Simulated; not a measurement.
## The substitutional impurity P_C in SiC (P6_3mc) at charge +1

Wanted: the geometry of P_C at charge +1 in SiC (P6_3mc), and the states that it brings. We take a cell of 108 host atoms with 1 C taken out and 1 P put in.

Calculated with an electronic-structure code; plane-wave PAW DFT, r2SCAN; relaxation and single points of a defect supercell at fixed charge in a uniform background.

## 1. Set-up

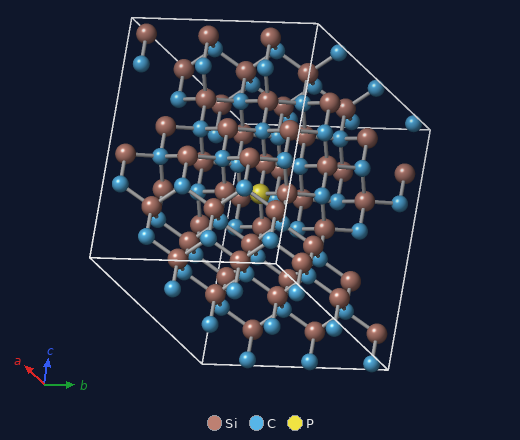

The starting structure, seen from a free direction (silicon pink, carbon blue, phosphorus yellow). Bonds to atoms that aren't drawn are left out. Some periodic images of atoms are drawn too.

The cell holds 108 atoms: 54 Si, 53 C and 1 P. Its edges and angles: a = 9.236 Å, b = 9.236 Å, c = 15.108 Å, α = 90.0°, β = 90.0°, γ = 120.0°. It derives from SiC (space group P6_3mc). Nearest the centre at fractional (0.556, 0.444, 0.542): P59 at 0.00 Å, Si89 at 1.89 Å, Si53 at 1.89 Å, Si101 at 1.89 Å, Si51 at 1.89 Å, C23 at 3.08 Å, C47 at 3.08 Å, C11 at 3.08 Å. The cell carries charge +1.

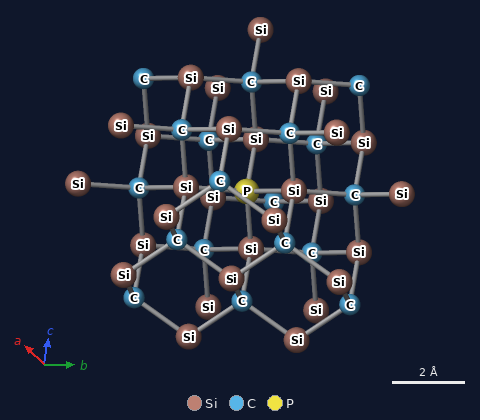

The atoms within 5 Å of the centre.

Known beforehand: the electronic dielectric constant, (7.09, 7.09, 7.35), and the static one, (10.43, 10.43, 10.95), computed on the host (DFPT, PBEsol, on the r2SCAN cell), and a cell off the functional's own equilibrium shifts the ionic part.

The cell's shortest repeat is 9.2 Å.

## 2. Relaxing the atoms, r2SCAN

Random displacements of about 0.05 Å break the site symmetry at the start, so that the relaxation can reach a distorted minimum if there is one. Forces are taken at one point at (¼, ¼, ¼). The cell holds 1 electron fewer than the neutral one, with a uniform background that keeps it neutral on the whole.

Input file qp1.relax/input.yaml:

```yaml
crystal:
  lattice:
    - [9.23599493, 0.0, 0.0]
    - [-4.61799746, 7.99860624, 0.0]
    - [0.0, 0.0, 15.1078644]
  atoms:
    - { symbol: Si, position: [0.11111111, 0.22222222, 0.8329854] }
    - { symbol: Si, position: [0.22222222, 0.11111111, 0.3329854] }
    - { symbol: Si, position: [0.22222222, 0.11111111, 0.66650102] }
[... 1 atom line left out ...]
    - { symbol: Si, position: [0.0, 0.0, 0.49972248] }
[... 3 atom lines left out ...]
    - { symbol: C, position: [0.11111111, 0.22222222, 0.70799668] }
[... 1 atom line left out ...]
    - { symbol: C, position: [0.22222222, 0.11111111, 0.54152848] }
[... 2 atom lines left out ...]
    - { symbol: Si, position: [0.22222222, 0.44444444, 0.3329854] }
    - { symbol: Si, position: [0.22222222, 0.44444444, 0.66650102] }
[... 1 atom line left out ...]
    - { symbol: Si, position: [0.0, 0.33333333, 0.49972248] }
[... 5 atom lines left out ...]
    - { symbol: C, position: [0.22222222, 0.44444444, 0.54152848] }
[... 5 atom lines left out ...]
    - { symbol: Si, position: [0.0, 0.66666667, 0.49972248] }
[... 2 atom lines left out ...]
    - { symbol: C, position: [0.0, 0.66666667, 0.37436694] }
[... 4 atom lines left out ...]
    - { symbol: Si, position: [0.44444444, 0.22222222, 0.8329854] }
    - { symbol: Si, position: [0.55555556, 0.11111111, 0.3329854] }
    - { symbol: Si, position: [0.55555556, 0.11111111, 0.66650102] }
[... 1 atom line left out ...]
    - { symbol: Si, position: [0.33333333, 0.0, 0.49972248] }
[... 2 atom lines left out ...]
    - { symbol: C, position: [0.33333333, 0.0, 0.37436694] }
    - { symbol: C, position: [0.44444444, 0.22222222, 0.70799668] }
[... 1 atom line left out ...]
    - { symbol: C, position: [0.55555556, 0.11111111, 0.54152848] }
[... 1 atom line left out ...]
    - { symbol: Si, position: [0.44444444, 0.55555556, 0.8329854] }
    - { symbol: Si, position: [0.55555556, 0.44444444, 0.3329854] }
    - { symbol: Si, position: [0.55555556, 0.44444444, 0.66650102] }
[... 1 atom line left out ...]
    - { symbol: Si, position: [0.33333333, 0.33333333, 0.49972248] }
[... 2 atom lines left out ...]
    - { symbol: C, position: [0.33333333, 0.33333333, 0.37436694] }
    - { symbol: C, position: [0.44444444, 0.55555556, 0.70799668] }
[... 1 atom line left out ...]
    - { symbol: P, position: [0.55555556, 0.44444444, 0.54152848] }
[... 2 atom lines left out ...]
    - { symbol: Si, position: [0.55555556, 0.77777778, 0.3329854] }
    - { symbol: Si, position: [0.55555556, 0.77777778, 0.66650102] }
[... 1 atom line left out ...]
    - { symbol: Si, position: [0.33333333, 0.66666667, 0.49972248] }
[... 2 atom lines left out ...]
    - { symbol: C, position: [0.33333333, 0.66666667, 0.37436694] }
[... 2 atom lines left out ...]
    - { symbol: C, position: [0.55555556, 0.77777778, 0.54152848] }
[... 5 atom lines left out ...]
    - { symbol: Si, position: [0.66666667, 0.0, 0.49972248] }
[... 3 atom lines left out ...]
    - { symbol: C, position: [0.77777778, 0.22222222, 0.70799668] }
[... 3 atom lines left out ...]
    - { symbol: Si, position: [0.77777778, 0.55555556, 0.8329854] }
    - { symbol: Si, position: [0.88888889, 0.44444444, 0.3329854] }
    - { symbol: Si, position: [0.88888889, 0.44444444, 0.66650102] }
[... 1 atom line left out ...]
    - { symbol: Si, position: [0.66666667, 0.33333333, 0.49972248] }
[... 2 atom lines left out ...]
    - { symbol: C, position: [0.66666667, 0.33333333, 0.37436694] }
    - { symbol: C, position: [0.77777778, 0.55555556, 0.70799668] }
[... 1 atom line left out ...]
    - { symbol: C, position: [0.88888889, 0.44444444, 0.54152848] }
[... 2 atom lines left out ...]
    - { symbol: Si, position: [0.88888889, 0.77777778, 0.3329854] }
    - { symbol: Si, position: [0.88888889, 0.77777778, 0.66650102] }
[... 1 atom line left out ...]
    - { symbol: Si, position: [0.66666667, 0.66666667, 0.49972248] }
[... 2 atom lines left out ...]
    - { symbol: C, position: [0.66666667, 0.66666667, 0.37436694] }
    - { symbol: C, position: [0.77777778, 0.88888889, 0.70799668] }
[... 1 atom line left out ...]
    - { symbol: C, position: [0.88888889, 0.77777778, 0.54152848] }
    - { symbol: C, position: [0.77777778, 0.88888889, 0.04152848] }
  host:
    repeats: [3, 3, 1]
    atoms:
      - { symbol: Si, position: [0.33333333, 0.66666667, 0.8329854] }
      - { symbol: Si, position: [0.66666667, 0.33333333, 0.3329854] }
      # ... 10 more atoms of the perfect host
total_charge: 1
basis:
  ecutwfc: 500
  xc_grid: 2
hamiltonian:
  xc: r2scan
  pseudopotentials: { kind: paw, paw: { folder: soft_1 } }
kpoints:
  mp_grid: { grid: [1, 1, 1], shift: [0.25, 0.25, 0.25] }
scf:
  occupations: { method: fixed }
  max_iter: 100
output:
  forces: true
  charged_corrections:
    epsilon: [7.09, 7.09, 7.35]
    static_epsilon: [10.43, 10.43, 10.95]
    defect_position: [0.555556, 0.444444, 0.541528]
relax:
  f_tol: 0.02
  max_steps: 80
  random_displacement: { amplitude: 0.05, seed: 3534 }
checkpoint:
  write: "../qp1.relax.run"
  compress: false
  write_wavefunctions: true
  write_every: 100000
```

Started as:

```
$ dft run input.yaml --threads 4 --pin off --max-ram 15073MiB --backend cpu --events-out ev --progress --plain --runs-dir out
```

Numbers of over 12 decimals in the logs are rounded to 6 here.

Log:

```text
[... repeated set-up lines and file paths are left out, and long positions are rounded to six places ...]
Engine: dft, x86_64-unknown-linux-gnu
Pseudopotentials: kind: paw
Pseudopotential: Si, paw, valence charge 4, recommended cutoff 500 eV (meta_gga), soft_1/Si.paw
Pseudopotential: C, paw, valence charge 4, recommended cutoff 500 eV (meta_gga), soft_1/C.paw
Pseudopotential: P, paw, valence charge 5, recommended cutoff 500 eV (meta_gga), soft_1/P.paw
Functional definition: r2SCAN
  parameter k0 = 0.174
  parameter k1 = 0.065
  parameter a1 = 4.9479
  exchange = r2scan_x(k0 = k0, k1 = k1, a1 = a1)
  correlation = r2scan_c
Crystal: 108 atoms, lattice volume = 1116.095 Å³
Basis set: ecut = 500 eV, 28399 PW (Γ), exchange–correlation on 144×144×240 points (8 copies of the dense FFT grid, shifted against one another)
Bands: 324, of which v1, the nominal top of the filled ones, is band 216 counted from 1 (215 counted from 0)
Symmetry: 1 space group operations
k-points: 1
Non-local potential: Si, projectors of the file, l = 0: 2, l = 1: 2, l = 2: 1
Non-local potential: C, projectors of the file, l = 0: 2, l = 1: 2, l = 2: 1
Non-local potential: P, projectors of the file, l = 0: 2, l = 1: 2, l = 2: 1
PAW form: soft (Blöchl's): semilocal exchange-correlation on the pseudo side does not see the compensation charge
PAW frozen core: Si, regenerated for the run's functional (the file was generated under x = pbe(κ = 0.804, μ = 0.219515), c = pbe(β = 0.066725))
PAW frozen core: C, regenerated for the run's functional (the file was generated under x = pbe(κ = 0.804, μ = 0.219515), c = pbe(β = 0.066725))
PAW frozen core: P, regenerated for the run's functional (the file was generated under x = pbe(κ = 0.804, μ = 0.219515), c = pbe(β = 0.066725))
PAW one-centre angular grid: Si, 302 points (default); XC on 160 Gauss nodes
PAW one-centre angular grid: C, 302 points (default); XC on 219 of its mesh's 2255 points in the sphere
PAW one-centre angular grid: P, 302 points (default); XC on 160 Gauss nodes
Initial density: superposition of atomic densities (chi_scale 0.1, normalization cell, long waves kept (reshape's long-wave potential 0.16 eV rms))
Initial wavefunctions: pseudopotential atomic-orbital guess
Functional: x = r2scan, c = r2scan; τ floored in thin density (d = 2e-4 eV/Å³)
SCF iter   1: F=—  HF=-48702.026539 eV  |F-HF|=—  |Δ(HF+E_count)|=         —  Δρ=1.33e-1  dr2=2.42e2  dr2_τ=2.73e1  ethr=3.10e-3  ⟨swp⟩=6.0  Hψ=1115  notcnv=0  defer=106
preconditioner: auto → Resta (q_TF=auto, 2.329 Å⁻¹)  ε∞=3.9  [insulator: Δε(μ)=3.568 eV  Ē_g=13.634 eV  n_scr=244 (ndim 8)  ℏωp=23.1 eV  f_vac=0.000  ε∞_Penn≈3.9]
SCF iter   2: F=—  HF=-48641.724548 eV  |F-HF|=—  |Δ(HF+E_count)|=    6.03e1  Δρ=4.91e-2  dr2=2.51e1  dr2_τ=2.81e0  ethr=3.10e-3  ⟨swp⟩=3.0  Hψ=674  notcnv=0  defer=105
SCF iter   3: F=—  HF=-48643.237744 eV  |F-HF|=—  |Δ(HF+E_count)|=    1.51e0  Δρ=1.88e-2  dr2=2.65e0  dr2_τ=8.85e-2  ethr=3.10e-3  ⟨swp⟩=2.0  Hψ=497  notcnv=0  defer=106
SCF iter   4: F=—  HF=-48643.730404 eV  |F-HF|=—  |Δ(HF+E_count)|=   4.93e-1  Δρ=1.88e-3  dr2=3.01e-2  dr2_τ=3.89e-3  ethr=6.14e-4  ⟨swp⟩=3.0  Hψ=439  notcnv=0  defer=106
SCF iter   5: F=—  HF=-48643.733012 eV  |F-HF|=—  |Δ(HF+E_count)|=   2.61e-3  Δρ=5.72e-4  dr2=4.05e-3  dr2_τ=4.88e-4  ethr=6.96e-6  ⟨swp⟩=3.0  Hψ=472  notcnv=0  defer=106
SCF iter   6: F=—  HF=-48643.732724 eV  |F-HF|=—  |Δ(HF+E_count)|=   2.88e-4  Δρ=1.55e-4  dr2=2.88e-4  dr2_τ=3.08e-5  ethr=9.39e-7  ⟨swp⟩=2.0  Hψ=499  notcnv=0  defer=106
SCF iter   7: F=—  HF=-48643.732769 eV  |F-HF|=—  |Δ(HF+E_count)|=   4.51e-5  Δρ=3.47e-5  dr2=1.14e-5  dr2_τ=6.58e-7  ethr=6.67e-8  ⟨swp⟩=2.0  Hψ=436  notcnv=0  defer=106
SCF iter   8: F=-48643.732773 eV  HF=-48643.732774 eV  |F-HF|=9.89e-7  |Δ(HF+E_count)|=   4.73e-6  Δρ=1.02e-5  dr2=1.63e-6  dr2_τ=1.80e-7  ethr=2.31e-9  ⟨swp⟩=5.0  Hψ=1042  notcnv=0
SCF 1 converged in 8 iterations: F = -48643.732773 eV  dr2 = 1.63e-6
  greatest PAW one-centre occupation: 0.835 electrons in one spin orbital (limit 2), on the P atom at site 58 (counted from 0), in its partial waves of l = 0
relax step   1: F+E_penalty+E_count = -48643.73277264 eV  Δ(F+E_penalty+E_count) = +0.000e0 eV  max|allowed force component| = 1.250e1 eV/Å  Δτ_max = 0.0000 Å  (8 SCF iters, dr2 threshold 1.00e-5 eV, accepted)
[... the SCF cycles and remarks between the steps are left out from here to the last step ...]
relax step   2: F+E_penalty+E_count = -48650.93984728 eV  Δ(F+E_penalty+E_count) = -7.207e0 eV  max|allowed force component| = 2.630e0 eV/Å  Δτ_max = 0.1947 Å  (6 SCF iters, dr2 threshold 1.00e-4 eV, accepted)
relax step   3: F+E_penalty+E_count = -48652.36114791 eV  Δ(F+E_penalty+E_count) = -1.421e0 eV  max|allowed force component| = 2.601e0 eV/Å  Δτ_max = 0.2000 Å  (6 SCF iters, dr2 threshold 1.00e-4 eV, accepted)
relax step   4: F+E_penalty+E_count = -48652.67225043 eV  Δ(F+E_penalty+E_count) = -3.111e-1 eV  max|allowed force component| = 2.575e-1 eV/Å  Δτ_max = 0.1800 Å  (5 SCF iters, dr2 threshold 1.00e-4 eV, accepted)
relax step   5: F+E_penalty+E_count = -48652.68505756 eV  Δ(F+E_penalty+E_count) = -1.281e-2 eV  max|allowed force component| = 5.219e-2 eV/Å  Δτ_max = 0.0202 Å  (5 SCF iters, dr2 threshold 4.15e-6 eV, accepted)
relax step   6: F+E_penalty+E_count = -48652.68706553 eV  Δ(F+E_penalty+E_count) = -2.008e-3 eV  max|allowed force component| = 2.023e-2 eV/Å  Δτ_max = 0.0056 Å  (5 SCF iters, accepted)
SCF iter   1: F=—  HF=-48652.687527 eV  |F-HF|=—  |Δ(HF+E_count)|=         —  Δρ=3.03e-5  dr2=1.10e-5  dr2_τ=9.23e-6  ethr=2.60e-8  ⟨swp⟩=4.0  Hψ=615  notcnv=0  defer=106
SCF iter   2: F=—  HF=-48652.687089 eV  |F-HF|=—  |Δ(HF+E_count)|=   4.38e-4  Δρ=1.63e-5  dr2=2.71e-6  dr2_τ=2.19e-8  ethr=2.55e-9  ⟨swp⟩=2.0  Hψ=449  notcnv=0  defer=106
SCF iter   3: F=-48652.687088 eV  HF=-48652.687088 eV  |F-HF|=1.39e-8  |Δ(HF+E_count)|=   4.69e-7  Δρ=2.89e-6  dr2=6.42e-8  dr2_τ=5.90e-9  ethr=2.31e-11  ⟨swp⟩=4.0  Hψ=1286  notcnv=0
SCF 7 converged in 3 iterations: F = -48652.687088 eV  dr2 = 6.42e-8
relax step   7: F+E_penalty+E_count = -48652.68708841 eV  Δ(F+E_penalty+E_count) = -2.288e-5 eV  max|allowed force component| = 6.677e-3 eV/Å  Δτ_max = 0.0008 Å  (3 SCF iters, accepted)
NSCF: frozen V_eff on 1 k-points
the band table was solved once a step of the walk had ended and its energy, with any forces and stress, was formed, with the checks that follow a solve (1718 applications of the Hamiltonian). They found nothing against the state; [...]
iter 1 solved again at ethr=1.49e-11 eV; its pass at ethr=3.10e-3 eV (dr2=6.42e-8 eV) is discarded
SCF iter   1: F=—  HF=-48652.687088 eV  |F-HF|=—  |Δ(HF+E_count)|=         —  Δρ=2.89e-6  dr2=6.42e-8  dr2_τ=5.90e-9  ethr=1.49e-11  ⟨swp⟩=1.0  Hψ=900  notcnv=0
SCF iter   2: F=-48652.687088 eV  HF=-48652.687088 eV  |F-HF|=6.62e-9  |Δ(HF+E_count)|=   1.78e-8  Δρ=1.73e-6  dr2=2.10e-8  dr2_τ=3.90e-10  ethr=1.49e-11  ⟨swp⟩=3.0  Hψ=749  notcnv=0
SCF 8 converged in 2 iterations: F = -48652.687088 eV  dr2 = 2.10e-8
NSCF: frozen V_eff on 1 k-points
the band table was solved once a step of the walk had ended and its energy, with any forces and stress, was formed, with the checks that follow a solve (1056 applications of the Hamiltonian). They found nothing against the state; [...]
SCF converged after 2 iterations
Free energy (F): -48652.687088 eV
Harris-Foulkes:  -48652.687088 eV  (|F-HF|=6.62e-9)
Internal energy: -48652.687088 eV  (E = F + TS)
E sigma→0 (E₀):  -48652.687088 eV
Fermi energy:    9.223618 eV
--- Per-component energies (eV) ---
  E_band       = 1397.247573
  E_kinetic    = 7198.043556
  E_local      = -5079.795475  (includes V_loc(G=0)·N_el)
  E_nonlocal   = 2390.742523
  E_hartree    = 1730.134483
  E_xc         = -5498.484255
  E_vxc        = -6361.739234  (∫ρ·V_xc dr)
  E_paw        = -33939.828377  (= ΣΔE_a)
  E_vpaw       = -505.439020  (= ΣTr[D̂ρ^β])
  E_aug_tail   = 0.000797  (compensation charges beyond the density's cutoff)
  E_vtau       = 295.165648  (kinetic-family band-sum trace: ∫τ·v_τ [+ j·A + Jᵃ·Aᵃ] dr)
  E_ewald      = -15447.969096
  E_core_change = -5.531245  (= ΣΔE_core)
  E_smearing   = -0.000000  (= −TS)
  E_closure    = 0.000000  (closes the sum)
  E_deformation_potential = 18.189690  (in the stress; not in F)
  Σ components = -48652.687088   (vs F -48652.687088, Δ=0.00e0)
--- Forces (eV/Å), atoms counted from 1 ---
  atom   1  Si    -0.00021673     0.00043261    -0.00125920
  atom   2  Si     0.00014373     0.00082235    -0.00074440
  [... 8 atoms left out ...]
  atom  11  C      0.00034409     0.00002799     0.00005729
  [... 11 atoms left out ...]
  atom  23  C      0.00003703    -0.00015467    -0.00031959
  [... 23 atoms left out ...]
  atom  47  C      0.00086911    -0.00041937    -0.00039558
  [... 3 atoms left out ...]
  atom  51  Si    -0.00080367     0.00060001    -0.00689639
  [... 1 atom left out ...]
  atom  53  Si     0.00039604    -0.00027870    -0.00063224
  [... 5 atoms left out ...]
  atom  59  P      0.00041229    -0.00024852     0.00627058
  [... 11 atoms left out ...]
  atom  71  C      0.00028171    -0.00038356    -0.00008466
  [... 17 atoms left out ...]
  atom  89  Si    -0.00019494    -0.00007810    -0.00029738
  [... 11 atoms left out ...]
  atom 101  Si     0.00053549    -0.00006160    -0.00097517
  [... 5 atoms left out ...]
  atom 107  C      0.00013302     0.00010655    -0.00023066
  [... 1 atom left out ...]
  max |Σ_I F_I| component: 4.50e-2 eV/Å
--- Charged-cell corrections in eV (Makov–Payne, q = +1.000 e, ε = [10.430, 10.430, 10.950]) ---
  F (periodic)     = -48652.687088  (uncorrected; the corrections below are reported, never added to it)
  E_corr1          = +0.166523  (monopole, q²α_M/2ε̄L, of the cell on which ε is isotropic)
  F Makov-Payne    = -48652.520566  (F + E_corr1; no measured alignment; for a localised charge, not one spread in a band: unchecked)
  no potential alignment in this run, which stands beside a crystal: run the host's input off dft write-host-input, and read the two finished runs by dft place-levels (neither reads a slab, a wire or a sheet, whose cell leaves a vacuum)
--- Band table (eV) ---
  k-point 0: bands = ["-6.4074", "-6.0892", "-5.9331", "-5.8999", [... 316 left out ...] "18.1746", "18.2092", "18.2371", "18.2529"]
--- Relaxed structure (7 steps of the walk, 7 accepted, 0 SCFs on fresh bases) ---
  F+E_penalty+E_count = -48652.68708841 eV   max|allowed force component| = 6.677e-3 eV/Å
  atoms:
    - { symbol: Si, position: [0.112042, 0.221871, 0.833505] }
    - { symbol: Si, position: [0.221197, 0.109838, 0.330675] }
    [... 8 atoms left out ...]
    - { symbol: C, position: [0.219643, 0.107680, 0.541833] }
    [... 11 atoms left out ...]
    - { symbol: C, position: [0.219485, 0.445285, 0.541792] }
    [... 23 atoms left out ...]
    - { symbol: C, position: [0.555186, 0.107779, 0.541752] }
    [... 3 atoms left out ...]
    - { symbol: Si, position: [0.556291, 0.444532, 0.684624] }
    [... 1 atom left out ...]
    - { symbol: Si, position: [0.305375, 0.319561, 0.493730] }
    [... 5 atoms left out ...]
    - { symbol: P, position: [0.555749, 0.445103, 0.542761] }
    [... 11 atoms left out ...]
    - { symbol: C, position: [0.555572, 0.781381, 0.541811] }
    [... 17 atoms left out ...]
    - { symbol: Si, position: [0.680759, 0.320059, 0.493683] }
    [... 11 atoms left out ...]
    - { symbol: Si, position: [0.681293, 0.695476, 0.493746] }
    [... 5 atoms left out ...]
    - { symbol: C, position: [0.893198, 0.781236, 0.541842] }
    [... 1 atom left out ...]
```

It took 80 s on 4 threads of Intel Xeon 6975P-C (Granite Rapids), shared host; peak memory 3.1 GiB.

Step by step:

| step | energy less that of the first step (eV) | largest force component (eV/Å) |
| --- | --- | --- |
| 1 | 0.0000 | 12.5002 |
| 2 | -7.2071 | 2.6297 |
| 3 | -8.6284 | 2.6008 |
| 4 | -8.9395 | 0.2575 |
| 5 | -8.9523 | 0.0522 |
| 6 | -8.9543 | 0.0202 |
| 7 | -8.9543 | 0.0067 |

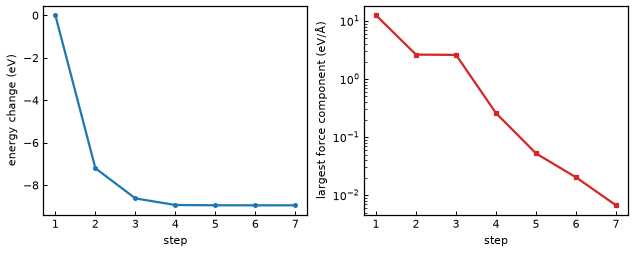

Energy and largest force along the relaxation.

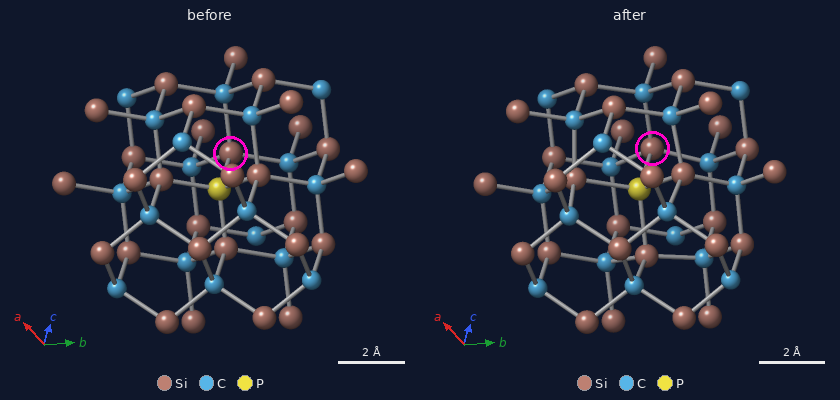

Before and after: the atoms that start within 5 Å of the centre. Si51, which moves most, is ringed if it is among them.

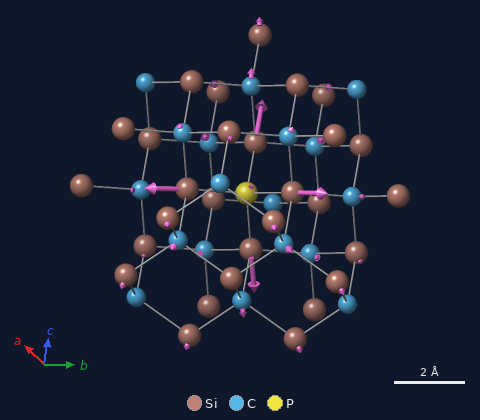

Displacements in the relaxation from the typed sites near the centre, exaggerated, the mean shift taken out; the longest in the cell stands for 0.27 Å.

The atoms that moved most (Å, from the sites as typed, ahead of the random displacement, the mean shift of all atoms taken out):

| atom | dx | dy | dz | length |
| --- | --- | --- | --- | --- |
| Si51 | 0.001 | -0.001 | 0.274 | 0.274 |
| Si101 | -0.003 | 0.229 | -0.090 | 0.246 |
| Si53 | -0.200 | -0.112 | -0.090 | 0.246 |
| Si89 | 0.186 | -0.108 | -0.091 | 0.233 |
| C45 | 0.003 | -0.034 | 0.053 | 0.063 |
| C93 | 0.031 | 0.015 | 0.053 | 0.063 |
| C57 | -0.023 | 0.013 | 0.053 | 0.060 |
| C56 | -0.033 | -0.010 | -0.044 | 0.056 |

The largest force component ends at 0.0067 eV/Å, within the tolerance of 0.02 eV/Å. The energy fell by 8.95 eV, counted from the randomly displaced start.

Neighbours of P59 at the end:

| atom | distance (Å) |
| --- | --- |
| Si89 | 2.133 |
| Si101 | 2.135 |
| Si53 | 2.135 |
| Si51 | 2.143 |
| C23 | 3.107 |
| C71 | 3.107 |
| C11 | 3.110 |
| C107 | 3.111 |
| C47 | 3.113 |
| C95 | 3.113 |
| C57 | 3.119 |
| C93 | 3.129 |
| C45 | 3.129 |
| C92 | 3.154 |
| C104 | 3.157 |
| C56 | 3.157 |

[end of part 1 of 2]

[Logs are printed without paths, hosts, clocks, repeated set-up lines and the standing remarks that a program may print on its own settings, such as how far it seeks lower states.]

[Hosts, paths, dates, database ids (printed as entryN), source tags and the programs' standing remarks are cut or masked in the printed files.]

[A defect's name tells the site on which it was built; relaxed atoms can leave that site.]

[For some hosts the program warned that the k-mesh of the response run may be too coarse for force constants and the static dielectric constant; such warnings are not shown here.]
